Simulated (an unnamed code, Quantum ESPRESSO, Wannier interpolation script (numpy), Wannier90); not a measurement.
# SnP: spin Hall conductivity from Wannier functions

How well does SnP turn a charge current into a spin current?

Program: the unnamed code. Level of theory: PBE, plane waves, spinors with spin–orbit coupling; Wannier interpolation. Results are calculated unless marked as measured.

**1. Set-up**

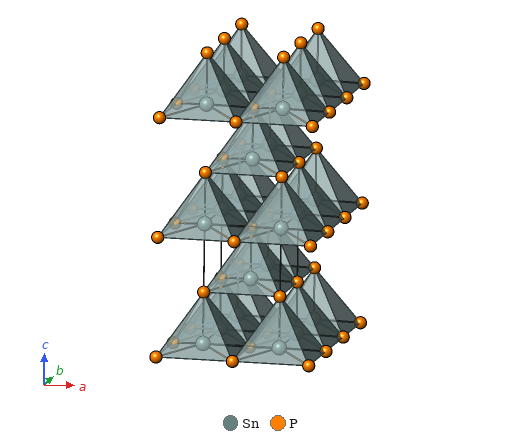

The cell as given, slightly off an axis (tin teal, phosphorus orange). 1×2×2 cells are drawn. This picture shows the conventional cell, with its axes. Some periodic images of atoms are drawn too.

The cell is taken from the Crystallography Open Database. 

**2. SCF on spinors**

A spin Hall current needs spin–orbit coupling here, so the states are spinors from the start. The run fixes the density and the energy scale for the windows of the Wannier step. A path through the zone is solved too, as a test for the model.

The input, input.yaml:

```yaml
crystal:
  lattice:
    - [-1.9155, 1.9155, 2.9815]
    - [1.9155, -1.9155, 2.9815]
    - [1.9155, 1.9155, -2.9815]
  atoms:
    - { symbol: Sn, position: [0.0, 0.0, 0.0] }
    - { symbol: P, position: [0.428, 0.428, 0.0] }
kpoints:
  mp_grid: { grid: [8, 8, 8] }
  band_path:
    path:
      - [0.0, 0.0, 0.0]
      - [0.0, 0.0, 0.5]
      - [0.25, 0.25, 0.25]
      - [0.0, 0.5, 0.0]
      - [0.0, 0.0, 0.0]
      - [0.5, 0.5, -0.5]
    npoints: 15
scf:
  occupations: { method: fermi_dirac, width: 0.05 }
  n_extra_bands: 9
  max_iter: 120
hamiltonian:
  xc: pbe
magnetization:
  noncollinear: true
  spin_orbit: true
output:
  write_bands: true
  eigenvalues: true
checkpoint:
  write: ck
```

The run is started by

```
> dft run input.yaml --threads 2 --pin off --max-ram 6144MiB --backend cpu --events-out ev --progress --plain --runs-dir out
```

Numbers of over 12 decimals in the logs are rounded to 6 here.

Log:

```text
scf.n_extra_bands = 9 over 19 filled bands (N_el = 19.0): the run solves 28 bands
Engine: dft, aarch64-unknown-linux-gnu
Pseudopotentials: kind: paw_fr
Pseudopotential: Sn, paw_fr, valence charge 14, recommended cutoff 420 eV (normal), Sn.paw#standard-fr
Pseudopotential: P, paw_fr, valence charge 5, recommended cutoff 420 eV (normal), P.paw#standard-fr
Functional definition: PBE
  parameter kappa = 0.804
  parameter beta = 0.066725
  exchange = pbe_x(kappa = kappa, mu = beta*pi^2/3)
  correlation = pbe_c(beta = beta)
non-collinear run that drives no moment, with spin-orbit: no starting moment large enough to seed its density (crystal.atoms[].spin), no starting occupations that ask for one, no magnetisation constraint and no magnetic field, so the semilocal B_xc is pinned to zero
Crystal: 2 atoms, lattice volume = 43.758 Å³
Basis set: ecut = 420 eV, 869 PW (Γ)
Bands: 28, of which v1, the nominal top of the filled ones, is band 19 counted from 1 (18 counted from 0)
Symmetry: 8 space group operations + 8 with time reversal
Magnetic group: BNS 107.228 (UNI 888), of the structure as read, at distance tolerance 3.5e-5 Å
k-points: 59 of 512 (time reversal used)
Projection manifold: j_resolved (fully-relativistic pseudo-atomic orbitals)
Non-local potential: Sn, projectors of the file, l = 0: 2, l = 1: 4, l = 2: 4, l = 3: 4
Non-local potential: P, projectors of the file, l = 0: 2, l = 1: 4, l = 2: 4
PAW form: soft (Blöchl's): semilocal exchange-correlation on the pseudo side does not see the compensation charge
PAW one-centre angular grid: Sn, 590 points (default); XC on 64 Gauss nodes
PAW one-centre angular grid: P, 110 points (default); XC on 64 Gauss nodes
Initial density: superposition of atomic densities (chi_scale 0.1, normalization cell, long waves kept (reshape's long-wave potential 0.00 eV rms))
Initial wavefunctions: pseudopotential atomic-orbital guess
Functional: x = pbe(κ = 0.804, μ = 0.219515), c = pbe(β = 0.066725)
SCF iter   1: F=—  HF=-6782.155688 eV  |F-HF|=—  |Δ(HF+E_count)|=         —  Δρ=2.87e-2  dr2=5.01e-1  dr2_m=0.00e0 (ungated)  ethr=3.10e-3  |M|=0.00e0 ∫|m|=0.00e0 μB  |m|>n=0.0e0 m-floor=0.0e0 τ_xc=0.0e0  β_m=0.30  ⟨swp⟩=8.8  Hψ=10531  notcnv=0  defer=30
preconditioner: auto → Kerker (q_TF=auto, 2.374 Å⁻¹)  [metal: Δε(μ)=0.010 eV  Ē_g=18.131 eV  σ=0.050 eV  W_gap=0.05  n_scr=14 (ndim 8)  ℏωp=24.5 eV  f_vac=0.000  D(μ)=0.87/eV (n_scr^D=0)]
spin=Noncollinear: Kerker preconditioning applied to the charge; magnetization (m_x, m_y, m_z) channels mix plain (no charge-response kernel on spin).
SCF iter   2: F=—  HF=-6782.092779 eV  |F-HF|=—  |Δ(HF+E_count)|=   6.29e-2  Δρ=2.16e-2  dr2=2.71e-1  dr2_m=0.00e0 (ungated)  ethr=2.64e-3  |M|=0.00e0 ∫|m|=0.00e0 μB  |m|>n=0.0e0 m-floor=0.0e0 τ_xc=0.0e0  β_m=0.65  ⟨swp⟩=1.2  Hψ=2144  notcnv=0  defer=56
SCF iter   3: F=—  HF=-6782.037813 eV  |F-HF|=—  |Δ(HF+E_count)|=   5.50e-2  Δρ=3.99e-3  dr2=5.79e-3  dr2_m=0.00e0 (ungated)  ethr=1.43e-3  |M|=0.00e0 ∫|m|=0.00e0 μB  |m|>n=0.0e0 m-floor=0.0e0 τ_xc=0.0e0  β_m=0.82  ⟨swp⟩=2.5  Hψ=2310  notcnv=0  defer=143
SCF iter   4: F=—  HF=-6782.039384 eV  |F-HF|=—  |Δ(HF+E_count)|=   1.57e-3  Δρ=1.47e-3  dr2=7.62e-4  dr2_m=0.00e0 (ungated)  ethr=3.05e-5  |M|=0.00e0 ∫|m|=0.00e0 μB  |m|>n=0.0e0 m-floor=0.0e0 τ_xc=0.0e0  β_m=0.76  ⟨swp⟩=2.0  Hψ=3096  notcnv=0  defer=154
SCF iter   5: F=—  HF=-6782.039226 eV  |F-HF|=—  |Δ(HF+E_count)|=   1.59e-4  Δρ=5.51e-4  dr2=1.56e-4  dr2_m=0.00e0 (ungated)  ethr=4.01e-6  |M|=0.00e0 ∫|m|=0.00e0 μB  |m|>n=0.0e0 m-floor=0.0e0 τ_xc=0.0e0  β_m=0.88  ⟨swp⟩=2.0  Hψ=2599  notcnv=0  defer=154
SCF iter   6: F=—  HF=-6782.039319 eV  |F-HF|=—  |Δ(HF+E_count)|=   9.39e-5  Δρ=1.34e-4  dr2=1.10e-5  dr2_m=0.00e0 (ungated)  ethr=8.21e-7  |M|=0.00e0 ∫|m|=0.00e0 μB  |m|>n=0.0e0 m-floor=0.0e0 τ_xc=0.0e0  β_m=0.94  ⟨swp⟩=2.1  Hψ=1973  notcnv=0  defer=154
SCF iter   7: F=—  HF=-6782.039326 eV  |F-HF|=—  |Δ(HF+E_count)|=   6.12e-6  Δρ=3.10e-5  dr2=3.95e-7  dr2_m=0.00e0 (ungated)  ethr=5.78e-8  |M|=0.00e0 ∫|m|=0.00e0 μB  |m|>n=0.0e0 m-floor=0.0e0 τ_xc=0.0e0  β_m=0.97  ⟨swp⟩=2.1  Hψ=2210  notcnv=0  defer=154
SCF iter   8: F=-6782.039326 eV  HF=-6782.039326 eV  |F-HF|=6.53e-10  |Δ(HF+E_count)|=   4.91e-9  Δρ=3.37e-6  dr2=5.38e-9  dr2_m=0.00e0 (ungated)  ethr=5.26e-10  |M|=0.00e0 ∫|m|=0.00e0 μB  |m|>n=0.0e0 m-floor=0.0e0 τ_xc=0.0e0  ⟨swp⟩=10.2  Hψ=7238  notcnv=0
SCF 1 converged in 8 iterations: F = -6782.039326 eV  dr2 = 5.38e-9
  greatest PAW one-centre occupation: 0.991 electrons in one spin orbital (limit 2), on the Sn atom at site 0 (counted from 0), in its partial waves of l = 2
NSCF: frozen V_eff on 76 k-points
SCF converged after 8 iterations
Magnetization: |M| = 0.0000 μB,  M = (+0.0000, +0.0000, +0.0000) μB
Absolute magnetization: 0.0000 μB (∫|m|)
  site 0: m = (+0.0000, +0.0000, +0.0000) μB, |m| = 0.0000 μB  (R = 1.05 Å)
  site 1: m = (+0.0000, +0.0000, +0.0000) μB, |m| = 0.0000 μB  (R = 1.05 Å)
Free energy (F): -6782.039326 eV
Harris-Foulkes:  -6782.039326 eV  (|F-HF|=6.53e-10)
Internal energy: -6782.032288 eV  (E = F + TS)
E sigma→0 (E₀):  -6782.035807 eV
Entropy (-TS):   -0.007037 eV (-3.519 meV/atom)
Fermi energy:    10.199564 eV
--- Per-component energies (eV) ---
  E_band       = -73.524901
  E_kinetic    = 257.269031
  E_local      = -980.088442  (includes V_loc(G=0)·N_el)
  E_nonlocal   = 2.246209
  E_hartree    = 584.227852
  E_xc         = -444.250424
  E_vxc        = -156.934929  (∫ρ·V_xc dr)
  E_paw        = -4708.955147  (= ΣΔE_a)
  E_vpaw       = -364.471611  (= ΣTr[D̂ρ^β])
  E_aug_tail   = 0.000003  (compensation charges beyond the density's cutoff)
  E_ewald      = -1492.481370
  E_smearing   = -0.007037  (= −TS)
  E_closure    = -0.000000  (closes the sum)
  Σ components = -6782.039326   (vs F -6782.039326, Δ=0.00e0)
--- Band table (eV; the first three rows and the last of 59) ---
  k-point 0: bands = [... 15 lower, 8.4954, 8.6711, 8.6711, 8.9496, 8.9496, 14.1036, 14.1036, 14.6728, ... 5 higher]
  k-point 1: bands = [... 15 lower, 8.0861, 8.4378, 8.4842, 10.9056, 10.9248, 13.3295, 13.4785, 13.9263, ... 5 higher]
  k-point 2: bands = [... 15 lower, 7.1367, 7.3894, 7.4674, 9.7493, 9.8398, 12.8588, 12.8661, 14.1862, ... 5 higher]
  k-point 58: bands = [... 15 lower, 6.6723, 6.7905, 6.7905, 6.9220, 6.9220, 12.8461, 12.8461, 17.8163, ... 5 higher]
```

Elapsed: 13 s, on 2 threads of Arm Neoverse V2, shared host; peak memory 0.48 GiB; 25 s of CPU time.

In the SCF lines HF is the Harris–Foulkes energy and dr2 the Hartree energy of the density residual, in eV; the loop may stop once dr2 is under the threshold and the program's other checks hold. Hψ counts applications of the Hamiltonian.

Numbers from this step:

```yaml
fermi_energy: 10.20 eV
```

The run, held to time reversal, converged; its Fermi energy lies at 10.20 eV on this program's zero.

**3. The Wannier set**

The dense sums are done on a tight-binding model made from this coarse mesh. The frozen window covers the Fermi energy, where the model has to be best; the outer window reaches high to give the trial orbitals states to project on.

Trial orbitals: Sn 5s, Sn 5p, P 3s and P 3p (16 spinor functions). The windows are counted from the Fermi energy of the run before: outer to 13.6 eV above it, frozen to 2.5 eV.

input.yaml, the sections that differ from step 2:

```yaml
kpoints:
  mp_grid: { grid: [8, 8, 8] }
checkpoint:
  read: ck
output:
  wannier:
    kmesh: [5, 5, 5]
    projections:
      - { species: Sn, l: s, shell: 5 }
      - { species: Sn, l: p, shell: 5 }
      - { species: P, l: s, shell: 3 }
      - { species: P, l: p, shell: 3 }
    seedname: w
    disentanglement: { window: [-3.3, 23.81], frozen_window: [-3.3, 12.69] }
# crystal, scf, hamiltonian, magnetization: as in step 2
```

Log:

```text
[...]
Crystal: 2 atoms, lattice volume = 43.758 Å³
Basis set: ecut = 420 eV, 869 PW (Γ)
Bands: 28, of which v1, the nominal top of the filled ones, is band 19 counted from 1 (18 counted from 0)
Symmetry: 8 space group operations + 8 with time reversal
[...]
k-points: 59 of 512 (time reversal used)
Projection manifold: j_resolved (fully-relativistic pseudo-atomic orbitals)
[...]
Stability of the state it starts from, as read at its close in the noncollinear treatment: not read negative (Ritz values of 1 − χ₀K, real part plus size of imaginary part, from 0.97 to 1.1, by its mixing steps under the symmetry group of the SCF that read it)
[...]
iter 1 solved again at ethr=9.57e-7 eV; its pass at ethr=3.10e-3 eV (dr2=1.82e-4 eV) is discarded
SCF iter   1: F=—  HF=-6782.039324 eV  |F-HF|=—  |Δ(HF+E_count)|=         —  Δρ=3.82e-6  dr2=5.68e-9  dr2_m=0.00e0 (ungated)  ethr=9.57e-7  |M|=0.00e0 ∫|m|=0.00e0 μB  |m|>n=0.0e0 m-floor=0.0e0 τ_xc=0.0e0  β_m=0.30  ⟨swp⟩=3.2  Hψ=14708  notcnv=0
eigensolver tolerance schedule: the retry pair's looser diagonalisation over-reported the residual by 32025.73 of it (diagonalisation noise at an unbounded share of the residual, at the tolerance the schedule requests for it); recorded, not acted on — ethr = c·dr2/N_el stays at c = 1.0e-1
[...]
SCF iter   2: F=—  HF=-6782.039326 eV  |F-HF|=—  |Δ(HF+E_count)|=   1.23e-6  Δρ=2.80e-6  dr2=3.90e-9  dr2_m=0.00e0 (ungated)  ethr=2.99e-11  |M|=0.00e0 ∫|m|=0.00e0 μB  |m|>n=0.0e0 m-floor=0.0e0 τ_xc=0.0e0  β_m=0.38  ⟨swp⟩=8.3  Hψ=7503  notcnv=0
SCF iter   3: F=-6782.039326 eV  HF=-6782.039326 eV  |F-HF|=2.82e-10  |Δ(HF+E_count)|=  3.31e-10  Δρ=2.03e-6  dr2=2.03e-9  dr2_m=0.00e0 (ungated)  ethr=2.05e-11  |M|=0.00e0 ∫|m|=0.00e0 μB  |m|>n=0.0e0 m-floor=0.0e0 τ_xc=0.0e0  ⟨swp⟩=1.0  Hψ=3550  notcnv=0
SCF 1 converged in 3 iterations: F = -6782.039326 eV  dr2 = 2.03e-9
[...]
NSCF: frozen V_eff on 21 k-points
WARN: eigensolver did not converge in 7 slots of this pass, the one above among them; of largest residual over every band (k=12): 2 band(s) unlocked (lowest unlocked band 26, counted from 0; max residual 1.07e-4 eV among the unlocked bands, 1.07e-4 eV over every band); of lowest unlocked band (k=1): band 26
the Wannier pass solved 21 of the 125 points of its mesh, and has the states at the others by symmetry: states obtained by the crystal's operations at points that were solved too leave a residual of 2.44e-13 eV (read by the count's bands and the next), within 8.33e-6 eV
[...]
SCF converged after 3 iterations
Magnetization: |M| = 0.0000 μB,  M = (+0.0000, +0.0000, +0.0000) μB
Absolute magnetization: 0.0000 μB (∫|m|)
  site 0: m = (+0.0000, +0.0000, +0.0000) μB, |m| = 0.0000 μB  (R = 1.05 Å)
  site 1: m = (+0.0000, +0.0000, +0.0000) μB, |m| = 0.0000 μB  (R = 1.05 Å)
Free energy (F): -6782.039326 eV
[...]
Internal energy: -6782.032288 eV  (E = F + TS)
E sigma→0 (E₀):  -6782.035807 eV
Entropy (-TS):   -0.007037 eV (-3.519 meV/atom)
Fermi energy:    10.199564 eV
[...]
--- Band table (eV; the first three rows and the last of 59) ---
  k-point 0: bands = [... 15 lower, 8.4954, 8.6711, 8.6711, 8.9496, 8.9496, 14.1036, 14.1036, 14.6728, ... 5 higher]
  k-point 1: bands = [... 15 lower, 8.0861, 8.4378, 8.4842, 10.9056, 10.9248, 13.3295, 13.4785, 13.9263, ... 5 higher]
  k-point 2: bands = [... 15 lower, 7.1367, 7.3894, 7.4674, 9.7493, 9.8398, 12.8588, 12.8661, 14.1862, ... 5 higher]
  k-point 58: bands = [... 15 lower, 6.6723, 6.7905, 6.7905, 6.9220, 6.9220, 12.8461, 12.8461, 17.8163, ... 5 higher]
```

Run time: 14 s. Hardware: 2 threads; peak memory 0.5 GiB; 27 s of CPU time.

The run warns that some states missed the solver's threshold; the test on the path below shows whether that reached the model.

The run wrote the overlaps, projections and energies for the next step.

**4. Interpolation on dense meshes**

The spin Berry curvature peaks sharply where spin–orbit coupling splits states near the Fermi energy, so the sum is repeated on finer meshes, and a temperature smooths the occupation step.

A script picks the subspace from the projections, lowers the spread by a short descent, and takes spin and orbital operators from the orthonormalised projections. Pairs of states closer than 0.02 eV are damped in the spin and orbital sums (the key broadening serves the optics alone). Meshes are rounded to multiples of the Wannier mesh, and the results are averaged over the point group, which imposes its zeros and equalities. The tops of the windows are set anew from the energies on the Wannier mesh. 

The input, berry.in:

```
seed = w
model = projections
fermi_energy = 10.19956
temperature = 300
threads = 2
electrons = 9
meshes = 30 30 30  70 70 70  105 105 105
reduce_mesh = true
outer_window = -3.3 22.30
frozen_window = -3.3 13.20
subspace_iterations = 15
spread_steps = 150
start = atomic
broadening = 0.1
plane = -0.0 -0.5 -0.5  0 1 0  0 0 1
plane_points = 61
node_window = 0.2
node_mesh = 14
bands_file = bands.tsv
path = 0 0 0  -0 0 0.5  0.25 0.25 0.25  -0 0.5 0  0 0 0  0.5 0.5 -0.5
check_window = 1.5
```

The run is started by

```
> python berry.py berry.in
```

Log:

```text
Wannier interpolation of Berry-phase quantities

 bands 40, functions 16, k-points 125 (5 5 5), neighbours 10
 states in the outer window: 20 to 28; frozen: 10 to 14
 subspace: Omega_I = 26.6496 A^2 after 15 iterations; least singular value of the projections 1.45e-04; spread descent 58 steps; share on the trial orbitals 0.9728
 total spread 36.4045 A^2
   n      centre (A)                     spread (A^2)
   1    0.0000    0.0000    0.5689     2.1483
   2    0.0000    0.0000    0.5689     2.1483
   3    0.0000    0.0000   -0.8614     1.8497
   4    0.0000    0.0000   -0.8614     1.8497
   5    0.0001    0.0000    0.1859     3.6293
   6    0.0001    0.0000    0.1859     3.6292
[...]
sums are averaged over 16 operations of the point group (8 with time reversal)
 Fermi level of the model for 9 electrons at 300 K: 10.0923 eV (-107 meV from the typed one)

 bands on the path within 1.5 eV of the Fermi level: miss against the run's own, r.m.s. 71.0 meV, largest 399 meV (341 levels)
 model ready after 8 s

 anomalous Hall conductivity at the Fermi level (S/cm)
   mesh            T = 0: yz          zx          xy    |  T: yz          zx          xy       seconds   points summed
   30   30   30          0.0         0.0         0.0  |         0.0         0.0         0.0       5.2     27000
   70   70   70          0.0         0.0         0.0  |         0.0         0.0         0.0       5.9     30500
  105  105  105          0.0         0.0         0.0  |         0.0         0.0         0.0      17.2     90750
 mesh 30 30 30: spin Hall z:xy x:yz y:zx    -491.7      60.6      58.2; orbital    -917.5    -634.1    -452.1; Nernst   0.000   0.000   0.000
 mesh 70 70 70: spin Hall z:xy x:yz y:zx    -505.2      60.2      57.4; orbital    -920.0    -634.5    -451.9; Nernst   0.000   0.000   0.000
 mesh 105 105 105: spin Hall z:xy x:yz y:zx    -501.8      60.1      57.2; orbital    -920.3    -634.3    -451.9; Nernst   0.000   0.000   0.000
 largest part removed by the averaging on the shifted mesh 30 30 30 (noise of model and mesh): ahc 0, shc 41, ohc 3

 at the Fermi level, T = 300 K: states below 9.000, density of states 0.513 /eV a cell
[...]
plasma energies xx yy zz (eV):    8.705    8.705    3.313
[...]
spin Hall conductivity ((hbar/e) S/cm); rows current, columns field
   x         0.0        0.0        0.0
             0.0        0.0       60.1
             0.0      -57.2        0.0
   y         0.0        0.0      -60.1
             0.0        0.0        0.0
            57.2        0.0        0.0
   z         0.0     -501.8        0.0
           501.8        0.0        0.0
             0.0        0.0        0.0
 orbital (atom-centred) Hall conductivity ((hbar/e) S/cm); rows current, columns field
   x         0.0        0.0        0.0
             0.0        0.0     -634.3
             0.0      451.9        0.0
   y         0.0        0.0      634.3
             0.0        0.0        0.0
          -451.9        0.0        0.0
   z         0.0     -920.3        0.0
           920.3        0.0        0.0
             0.0        0.0        0.0
 Berry curvature dipole D_ab:   0.0000   0.0132   0.0000  -0.0132   0.0000   0.0000   0.0000   0.0000   0.0000

[...]
curvature map on 61 x 61 points: largest |Omega| x y z (A^2)        4.7        4.7        7.2

 touching points of neighbouring bands within 0.2 eV: 2 found (0 s; the search isn't exhaustive)
    k (fractional)              lower band  E-EF (eV)  Chern number
  -0.1189  -0.1189   0.1189        9       0.062 line or unresolved
   0.1659   0.1659  -0.1659        9      -0.146 line or unresolved

 done after 37 s
```

It took 38 s on 2 threads; peak memory 0.21 GiB; 70 s of CPU time.

The model misses the run's bands near the Fermi energy by more than 50 meV r.m.s. or 400 meV, so its sums are not taken as properties.

Read from the output:

```yaml
least_singular_value_of_the_projections: 1.45e-4
miss_along_the_path_near_the_fermi_energy_r_m_s: 0.07104 eV
miss_along_the_path_near_the_fermi_energy_largest: 0.3991 eV
```

[end of part 1 of 2]

[Logs and program files are shortened in this print: banners, set-up blocks, solver, clock and traceback lines can be left out without a mark of their own.]

[Logs are printed without paths, hosts, clocks, repeated set-up lines and the standing remarks that a program may print on its own settings, such as how far it seeks lower states.]

[Hosts, paths, dates, database ids (printed as entryN), source tags and the programs' standing remarks are cut or masked in the printed files.]

[Where a cell is said to come from a database of computed structures, the database is the Materials Project.]

[Lattice constants of own cells that a recipe calls measured were typed without a cited source.]

[This study's Quantum ESPRESSO runs used version 7.5.]
